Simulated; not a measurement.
# Magnetic state of MnPd from several starts

Does MnPd prefer parallel or opposed moments?

Method: PBEsol; plane-wave spin-polarised DFT, collinear, default PAW files, self-consistent single point.

**1. The starting structure**

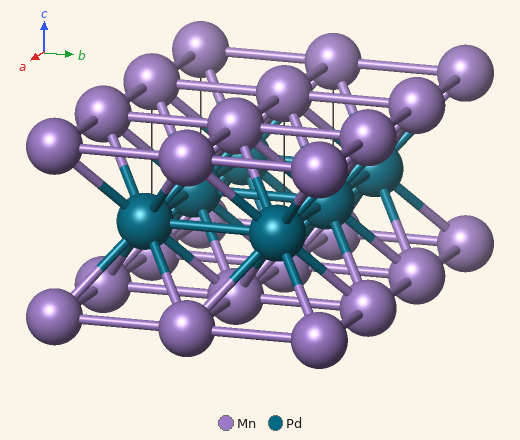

Start, viewed slightly off an axis; manganese light purple, palladium blue. 3×2×1 cells are drawn. Some periodic images of atoms are drawn too.

**2. Order 1, typed as ferro +**

The density is converged from the given moments; the state reached depends on that start.

All moments start parallel, the simplest order.

input.yaml

```yaml
crystal:
  lattice:
    - [2.877, 0.0, 0.0]
    - [0.0, 2.877, 0.0]
    - [0.0, 0.0, 3.585]
  atoms:
    - { symbol: Mn, position: [0.0, 0.0, 0.0], spin: 3.5 }
    - { symbol: Pd, position: [0.5, 0.5, 0.5] }
magnetization:
  spin_polarized: true
kpoints:
  mp_grid: { grid: [14, 14, 10] }
hamiltonian:
  xc: pbesol
scf:
  occupations: { method: fermi_dirac, width: 0.1 }
  lower_state_search: "off"
checkpoint:
  write: ground.run
  compress: false
  write_wavefunctions: false
  write_every: 100000
```

Command:

```
$ dft run input.yaml --threads 4 --pin off --max-ram 8192MiB --backend cpu --events-out ev --progress --plain --runs-dir out
```

Numbers of over 12 decimals in the logs are rounded to 6 here.

What it wrote:

```text
Engine: dft, aarch64-unknown-linux-gnu
Pseudopotentials: kind: paw
Pseudopotential: Mn, paw, valence charge 15, recommended cutoff 420 eV (normal), Mn.paw
Pseudopotential: Pd, paw, valence charge 18, recommended cutoff 420 eV (normal), Pd.paw
Functional definition: PBEsol
  exchange = pbesol_x
  correlation = pbesol_c
Crystal: 2 atoms, lattice volume = 29.674 Å³
Basis set: ecut = 420 eV, 575 PW (Γ)
Bands: 23, of which v1, the nominal top of the filled ones, is band 17 counted from 1 (16 counted from 0)
Symmetry: 16 space group operations
Space group: P4/mmm (ITA 123), of the structure as read, at distance tolerance 3.1e-5 Å
Magnetic group: BNS 123.339 (UNI 999), of the structure as read, at distance tolerance 3.1e-5 Å
k-points: 216 of 1960
Non-local potential: Mn, projectors of the file, l = 0: 3, l = 1: 2, l = 2: 3, l = 3: 1
Non-local potential: Pd, projectors of the file, l = 0: 2, l = 1: 2, l = 2: 2, l = 3: 1
PAW form: soft (Blöchl's): semilocal exchange-correlation on the pseudo side does not see the compensation charge
PAW frozen core: Mn, regenerated for the run's functional, and the local potential with it (the file was generated under x = pbe(κ = 0.804, μ = 0.219515), c = pbe(β = 0.066725))
PAW frozen core: Pd, regenerated for the run's functional, and the local potential with it (the file was generated under x = pbe(κ = 0.804, μ = 0.219515), c = pbe(β = 0.066725))
PAW one-centre angular grid: Mn, 590 points (default); XC on 64 Gauss nodes
PAW one-centre angular grid: Pd, 590 points (default); XC on 64 Gauss nodes
Initial density: superposition of atomic densities (chi_scale 0.1, normalization cell)
Starting moments: Σ|m| = 3.5 μB on 1 of 2 sites
Initial wavefunctions: pseudopotential atomic-orbital guess
Functional: x = pbesol(κ = 0.804, μ = 0.123457), c = pbesol(β = 0.046)
SCF iter   1: F=—  HF=-10782.845448 eV  |F-HF|=—  |Δ(HF+E_count)|=         —  Δρ=3.47e-1 (↑1.99e-1 ↓3.47e-1)  dr2=1.23e2  dr2_m=3.27e0  M=1.576 μB ∫|m|=1.706 μB  β_m=0.30  ethr=3.10e-3  ⟨swp⟩=4.6  Hψ=37855  notcnv=0
preconditioner: auto → none  [metal: Δε(μ)=0.009 eV  Ē_g=8.382 eV  σ=0.100 eV  W_gap=0.02  n_scr=6 (ndim 8)  ℏωp=28.1 eV  f_vac=0.000  D(μ)=3.18/eV (n_scr^D=40)  sad-step TF]
SCF iter   2: F=—  HF=-10778.390228 eV  |F-HF|=—  |Δ(HF+E_count)|=    4.46e0  Δρ=1.97e-1 (↑1.97e-1 ↓1.08e-1)  dr2=2.43e1  dr2_m=5.96e-1  M=3.071 μB ∫|m|=3.100 μB  β_m=0.30  ethr=3.10e-3  ⟨swp⟩=4.0  Hψ=26730  notcnv=0  defer=56
SCF iter   3: F=—  HF=-10775.529360 eV  |F-HF|=—  |Δ(HF+E_count)|=    2.86e0  Δρ=6.44e-2 (↑4.39e-2 ↓6.44e-2)  dr2=1.41e0  dr2_m=4.71e-1  M=4.154 μB ∫|m|=4.176 μB  β_m=0.30  ethr=3.10e-3  ⟨swp⟩=3.5  Hψ=24986  notcnv=0  defer=119
SCF iter   4: F=—  HF=-10775.450227 eV  |F-HF|=—  |Δ(HF+E_count)|=   7.91e-2  Δρ=4.48e-2 (↑3.01e-2 ↓4.48e-2)  dr2=3.08e-1  dr2_m=3.13e-1  M=4.209 μB ∫|m|=4.240 μB  β_m=0.30  ethr=3.10e-3  ⟨swp⟩=2.1  Hψ=15567  notcnv=0  defer=79
SCF iter   5: F=—  HF=-10775.470301 eV  |F-HF|=—  |Δ(HF+E_count)|=   2.01e-2  Δρ=2.82e-2 (↑2.80e-2 ↓2.82e-2)  dr2=9.43e-3  dr2_m=2.10e-1  M=4.240 μB ∫|m|=4.280 μB  β_m=0.30  ethr=9.32e-4  ⟨swp⟩=2.8  Hψ=17460  notcnv=0  defer=77
Mixer restart at iter 5: flushing history
spin-set hold released at iteration 5 (the charge has settled, or the pull on large starting moments outlasts its swing): the magnetisation degrees of freedom join the quasi-Newton model from the next iteration; the mixer history was flushed
SCF iter   6: F=—  HF=-10775.493765 eV  |F-HF|=—  |Δ(HF+E_count)|=   2.35e-2  Δρ=2.31e-2 (↑2.09e-2 ↓2.31e-2)  dr2=1.28e-2  dr2_m=1.29e-1  M=4.273 μB ∫|m|=4.319 μB  β_m=0.65  ethr=2.86e-5  ⟨swp⟩=2.2  Hψ=15523  notcnv=0  defer=73
SCF iter   7: F=—  HF=-10775.792696 eV  |F-HF|=—  |Δ(HF+E_count)|=   2.99e-1  Δρ=4.70e-2 (↑3.34e-2 ↓4.70e-2)  dr2=2.55e0  dr2_m=2.18e-2  M=4.243 μB ∫|m|=4.317 μB  β_m=0.30  ethr=2.86e-5  ⟨swp⟩=3.1  Hψ=22703  notcnv=0  defer=74  recentre
SCF iter   8: F=—  HF=-10775.524957 eV  |F-HF|=—  |Δ(HF+E_count)|=   2.68e-1  Δρ=6.33e-3 (↑4.44e-3 ↓6.33e-3)  dr2=1.53e-3  dr2_m=7.82e-3  M=4.327 μB ∫|m|=4.392 μB  β_m=0.34  ethr=2.86e-5  ⟨swp⟩=2.8  Hψ=23653  notcnv=0  defer=73
SCF iter   9: F=—  HF=-10775.526917 eV  |F-HF|=—  |Δ(HF+E_count)|=   1.96e-3  Δρ=8.83e-4 (↑5.83e-4 ↓8.83e-4)  dr2=1.18e-4  dr2_m=9.92e-5  M=4.344 μB ∫|m|=4.416 μB  β_m=0.59  ethr=4.65e-6  ⟨swp⟩=2.0  Hψ=13566  notcnv=0  defer=72
SCF iter  10: F=—  HF=-10775.526992 eV  |F-HF|=—  |Δ(HF+E_count)|=   7.52e-5  Δρ=3.12e-4 (↑3.12e-4 ↓2.40e-4)  dr2=2.64e-5  dr2_m=1.17e-5  M=4.343 μB ∫|m|=4.416 μB  β_m=0.71  ethr=3.58e-7  ⟨swp⟩=2.2  Hψ=12711  notcnv=0  defer=72
SCF iter  11: F=—  HF=-10775.527008 eV  |F-HF|=—  |Δ(HF+E_count)|=   1.57e-5  Δρ=5.91e-5 (↑5.91e-5 ↓5.68e-5)  dr2=5.14e-6  dr2_m=1.57e-7  M=4.343 μB ∫|m|=4.417 μB  β_m=0.73  ethr=8.00e-8  ⟨swp⟩=2.1  Hψ=16021  notcnv=0  defer=72
SCF iter  12: F=—  HF=-10775.527008 eV  |F-HF|=—  |Δ(HF+E_count)|=   3.41e-7  Δρ=1.85e-5 (↑1.07e-5 ↓1.85e-5)  dr2=2.71e-7  dr2_m=9.96e-9  M=4.343 μB ∫|m|=4.417 μB  β_m=0.73  ethr=1.56e-8  ⟨swp⟩=1.0  Hψ=9871  notcnv=0  defer=72
SCF iter  13: F=-10775.527008 eV  HF=-10775.527008 eV  |F-HF|=6.15e-10  |Δ(HF+E_count)|=   2.56e-8  Δρ=2.44e-6 (↑1.82e-6 ↓2.44e-6)  dr2=4.20e-10  dr2_m=1.19e-9  M=4.343 μB ∫|m|=4.417 μB  ethr=3.03e-10  ⟨swp⟩=2.0  Hψ=18819  notcnv=0
SCF 1 converged in 13 iterations: F = -10775.527008 eV  dr2 = 4.20e-10
  greatest PAW one-centre occupation: 1.002 electrons in one spin orbital (limit 2), on the Mn atom at site 0 (counted from 0), in its partial waves of l = 1
SCF converged after 13 iterations
Magnetization: 4.3429 μB (18.6715 up, 14.3285 down)
Absolute magnetization: 4.4171 μB (∫|ρ↑−ρ↓|, with the PAW one-centre terms)
Spin contamination: 0.0873 ħ² per cell (⟨S²⟩ above its minimum at these occupations)
Per-site moments (μB) at R_I (Å): [(3.862947, 1.118447), (0.357978, 1.118447)]
Free energy (F): -10775.527008 eV
Harris-Foulkes:  -10775.527008 eV  (|F-HF|=6.15e-10)
Internal energy: -10775.494281 eV  (E = F + TS)
E sigma→0 (E₀):  -10775.510644 eV
Entropy (-TS):   -0.032727 eV (-16.363 meV/atom)
Fermi energy:    17.285604 eV
--- Per-component energies (eV) ---
  E_band       = -394.521763
  E_kinetic    = 813.796133
  E_local      = -3694.572068  (includes V_loc(G=0)·N_el)
  E_nonlocal   = 468.051915
  E_hartree    = 1502.449092
  E_xc         = -279.111799
  E_vxc        = -354.327530  (∫ρ·V_xc dr)
  E_paw        = -4958.691597  (= ΣΔE_a)
  E_vpaw       = -632.369036  (= ΣTr[D̂ρ^β])
  E_aug_tail   = 0.000193  (compensation charges beyond the density's cutoff)
  E_ewald      = -4627.888324
  E_core_change = 0.472174  (= ΣΔE_core)
  E_smearing   = -0.032727  (= −TS)
  E_closure    = -0.000000  (closes the sum)
  Σ components = -10775.527008   (vs F -10775.527008, Δ=0.00e0)
```

Run time: 5.4 s. Hardware: 4 threads of Arm Neoverse V1, shared host; peak memory 0.47 GiB.

Site moment by atom:

```tsv
atom	site moment (μB)
Mn1	3.86
Pd2	0.36
```

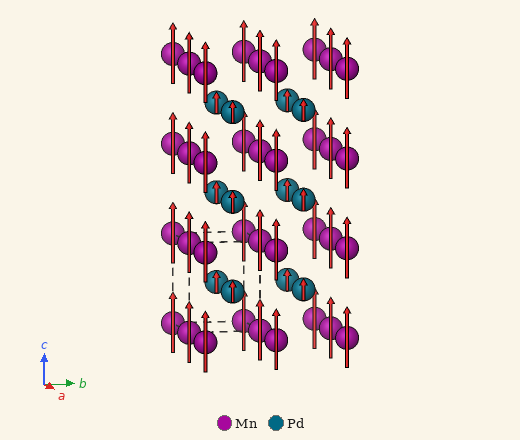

Site moment as arrows, the longest 3.86 μB. Up and down stand for the sign. Arrows give size and sign along the axis of quantisation, drawn up and down the page. Each arrow also spans its atom, so small moments look longer than they are. 2×2×3 cells are drawn. Some periodic images of atoms are drawn too.

The run ends ferromagnetic, with moments up to 3.86 μB.

**3. Start 2: antiferro q=(1/2,1/2,1/2) +−**

Wavevectors q are in fractions of the reciprocal vectors of the first cell as typed.

Now an order with opposed moments, at the same cutoff and smearing.

The cell is doubled to 4 atoms to hold this order.

input.yaml, the sections that differ from step 2:

```yaml
crystal:
  lattice:
    - [5.754, 0.0, 0.0]
    - [2.877, 2.877, 0.0]
    - [2.877, 0.0, 3.585]
  atoms:
    - { symbol: Mn, position: [0.0, 0.0, 0.0], spin: 3.5 }
    - { symbol: Mn, position: [0.5, 0.0, 0.0], spin: -3.5 }
    - { symbol: Pd, position: [0.75, 0.5, 0.5] }
    - { symbol: Pd, position: [0.25, 0.5, 0.5] }
kpoints:
  mp_grid: { grid: [13, 13, 13] }
# magnetization, hamiltonian, scf, checkpoint: as in step 2
```

What it wrote:

```text
[...]
Crystal: 4 atoms, lattice volume = 59.347 Å³
Basis set: ecut = 420 eV, 1175 PW (Γ)
Bands: 44, of which v1, the nominal top of the filled ones, is band 33 counted from 1 (32 counted from 0)
Symmetry: 16 space group operations
[...]
k-points: 196 of 2197
[...]
Starting moments: Σ|m| = 7 μB on 2 of 4 sites
Starting magnetic order: antiferromagnet; a translation exchanges its spin sublattices: spin-degenerate at every k-point
[...]
SCF iter   1: F=—  HF=-21565.523022 eV  |F-HF|=—  |Δ(HF+E_count)|=         —  Δρ=2.81e-1 (↑2.81e-1 ↓2.81e-1)  dr2=2.44e2  dr2_m=6.22e0  M=0.000 μB ∫|m|=3.359 μB  β_m=0.30  ethr=3.10e-3  ⟨swp⟩=5.2  Hψ=27347  notcnv=0  defer=117
[...]
spin=Collinear: Kerker preconditioning applied to the charge; magnetization (m = ρ↑ − ρ↓) channel mixes plain (no charge-response kernel on spin).
SCF iter   2: F=—  HF=-21557.429648 eV  |F-HF|=—  |Δ(HF+E_count)|=    8.09e0  Δρ=1.56e-1 (↑1.56e-1 ↓1.56e-1)  dr2=4.68e1  dr2_m=1.04e0  M=0.000 μB ∫|m|=6.091 μB  β_m=0.30  ethr=3.10e-3  ⟨swp⟩=4.0  Hψ=22267  notcnv=0  defer=235
[...]
SCF iter  12: F=-21551.410052 eV  HF=-21551.410052 eV  |F-HF|=6.76e-8  |Δ(HF+E_count)|=   3.31e-8  Δρ=5.72e-6 (↑5.72e-6 ↓5.72e-6)  dr2=7.72e-8  dr2_m=2.20e-9  M=0.000 μB ∫|m|=8.041 μB  ethr=1.52e-10  ⟨swp⟩=2.7  Hψ=18226  notcnv=0
SCF 1 converged in 12 iterations: F = -21551.410052 eV  dr2 = 7.72e-8
[...]
SCF converged after 12 iterations
Magnetization: 0.0000 μB (33.0000 up, 33.0000 down)
Absolute magnetization: 8.0667 μB (∫|ρ↑−ρ↓|, with the PAW one-centre terms)
[...]
Per-site moments (μB) at R_I (Å): [(3.796548, 1.118447), (-3.796548, 1.118447), (-8.901014531894279e-18, 1.118447), (8.901014531894212e-18, 1.118447)]
Free energy (F): -21551.410052 eV
[...]
Internal energy: -21551.354222 eV  (E = F + TS)
E sigma→0 (E₀):  -21551.382137 eV
Entropy (-TS):   -0.055830 eV (-13.957 meV/atom)
Fermi energy:    17.228051 eV
[...]
```

Wall time 7.5 s (4 threads); peak memory 0.81 GiB.

Site moment by atom:

```tsv
atom	site moment (μB)
Mn1	3.80
Mn2	-3.80
Pd3	0.00
Pd4	0.00
```

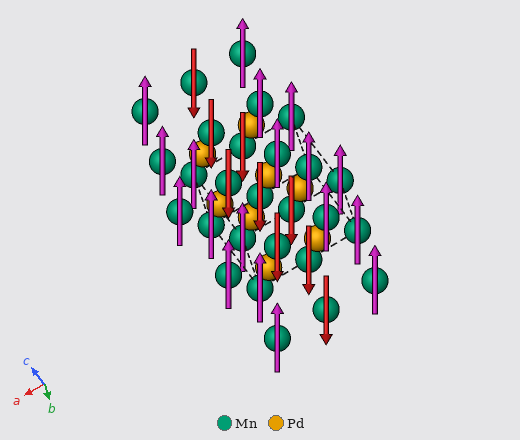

Site moment as arrows, the longest 3.80 μB. Up and down stand for the sign. Arrows give size and sign along the axis of quantisation, drawn up and down the page. The two directions have two colours. 1×2×2 cells are drawn. Some periodic images of atoms are drawn too.

The run ends antiferromagnetic, with moments up to 3.80 μB, 89.0 meV an atom below the first run in free energy.

**4. Run 3 (antiferro q=(1/2,1/2,0) +−)**

A self-consistent run from these starting moments shows which magnetic state they lead to.

The cell is doubled to 4 atoms to hold this order.

This run holds the same structure in another cell (c 4.597 → 3.585 Å, α 63.7 → 90.0°, β 51.3 → 90.0°).

input.yaml, the sections that differ from step 3:

```yaml
crystal:
  lattice:
    - [5.754, 0.0, 0.0]
    - [2.877, 2.877, 0.0]
    - [0.0, 0.0, 3.585]
  atoms:
    - { symbol: Mn, position: [0.0, 0.0, 0.0], spin: 3.5 }
    - { symbol: Mn, position: [0.5, 0.0, 0.0], spin: -3.5 }
    - { symbol: Pd, position: [0.0, 0.5, 0.5] }
    - { symbol: Pd, position: [0.5, 0.5, 0.5] }
kpoints:
  mp_grid: { grid: [7, 14, 10] }
# magnetization, hamiltonian, scf, checkpoint: as in step 3
```

What it wrote:

```text
[...]
Crystal: 4 atoms, lattice volume = 59.347 Å³
Basis set: ecut = 420 eV, 1163 PW (Γ)
Bands: 44, of which v1, the nominal top of the filled ones, is band 33 counted from 1 (32 counted from 0)
Symmetry: 16 space group operations
[...]
k-points: 120 of 980
[...]
Starting moments: Σ|m| = 7 μB on 2 of 4 sites
[...]
Absolute magnetization: 8.1505 μB (∫|ρ↑−ρ↓|, with the PAW one-centre terms)
[...]
Per-site moments (μB) at R_I (Å): [(3.812965, 1.118447), (-3.812965, 1.118447), (1.91537538425601e-16, 1.118447), (-5.558816751780605e-17, 1.118447)]
Free energy (F): -21551.600674 eV
[...]
Internal energy: -21551.568764 eV  (E = F + TS)
E sigma→0 (E₀):  -21551.584719 eV
Entropy (-TS):   -0.031910 eV (-7.978 meV/atom)
Fermi energy:    17.655596 eV
[...]
[key lines of the parts left out:]
SCF converged after 11 iterations
Magnetization: 0.0000 μB (33.0000 up, 33.0000 down)
```

Elapsed: 5.8 s, on 4 threads; peak memory 0.63 GiB; 20 s of CPU time.

Site moment by atom:

```tsv
atom	site moment (μB)
Mn1	3.81
Mn2	-3.81
Pd3	0.00
Pd4	0.00
```

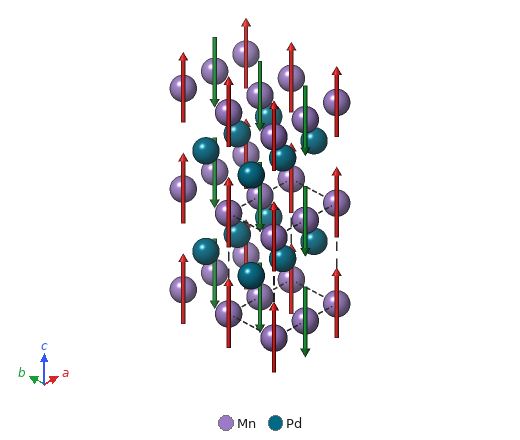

Site moment as arrows, the longest 3.81 μB. Up and down stand for the sign. Arrows give size and sign along the axis of quantisation, drawn up and down the page. The two directions have two colours. 1×2×2 cells are drawn. Some periodic images of atoms are drawn too.

The run ends antiferromagnetic, with moments up to 3.81 μB, 137 meV an atom below the first run in free energy.

[end of part 1 of 2]

[Logs and program files are shortened in this print: banners, set-up blocks, solver, clock and traceback lines can be left out without a mark of their own.]

[Logs are printed without paths, hosts, clocks, repeated set-up lines and the standing remarks that a program may print on its own settings, such as how far it seeks lower states.]

[Hosts, paths, dates, database ids (printed as entryN), source tags and the programs' standing remarks are cut or masked in the printed files.]

[Where a cell is said to come from a database of computed structures, the database is the Materials Project.]
